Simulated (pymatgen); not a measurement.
# Cr₂FeS₄: X-ray and neutron lines compared

Cr₂FeS₄, monoclinic, space group C2/m (No. 12), a = 11.932 Å, b = 3.184 Å, c = 5.674 Å and β = 115.0° (computed by DFT). The two patterns below are simulations from the same structure, for Ag Kα radiation (0.5609 Å) and neutrons of 1.909 Å (without magnetic scattering). The axis Q = 4π sin θ/λ doesn’t depend on the wavelength, so lines of the same planes stand at the same place.

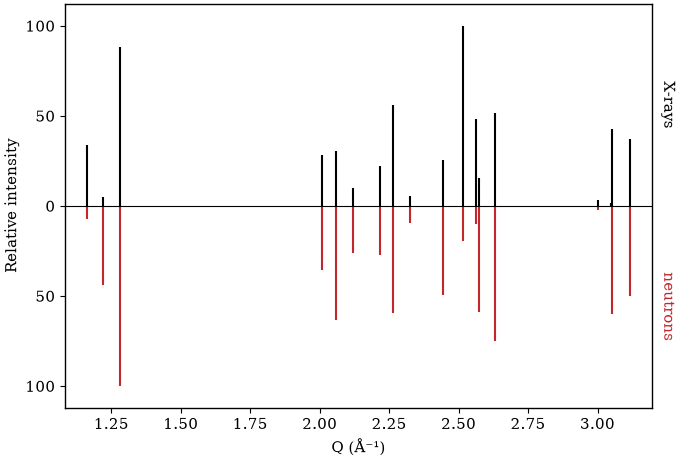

In the range that both cover, (111) (d = 2.499 Å) is the strongest line with X-rays and (201̄) (d = 4.901 Å) with neutrons. (311̄) goes from 15 % with X-rays to 59 % with neutrons. (111) goes from 100 % with X-rays to 20 % with neutrons. X-rays scatter from electrons, so Fe with 26 of them outweighs S with 16, and the atoms' scattering falls off towards high Q. Neutrons scatter from nuclei, without such a fall-off, and with scattering lengths that have nothing to do with the number of electrons: 9.4 fm for Fe, 3.6 fm for Cr and 2.8 fm for S. The X-ray pattern was computed with B factors of 1.0 to 1.8 Å², the neutron pattern with a B factor of 1.3 Å². Both patterns are scaled to their strongest line in the range shown; lines under about 1 % are missing. Whether Cr₂FeS₄ takes this structure at room conditions isn't tested here.

What the underlying runs cost (pymatgen, Cr2FeS4), all on 1 thread of Arm Neoverse V2, shared host:

| run | wall time |
| --- | --- |
| X-ray powder pattern | 1.3 s |
| neutron powder pattern | 1.5 s |
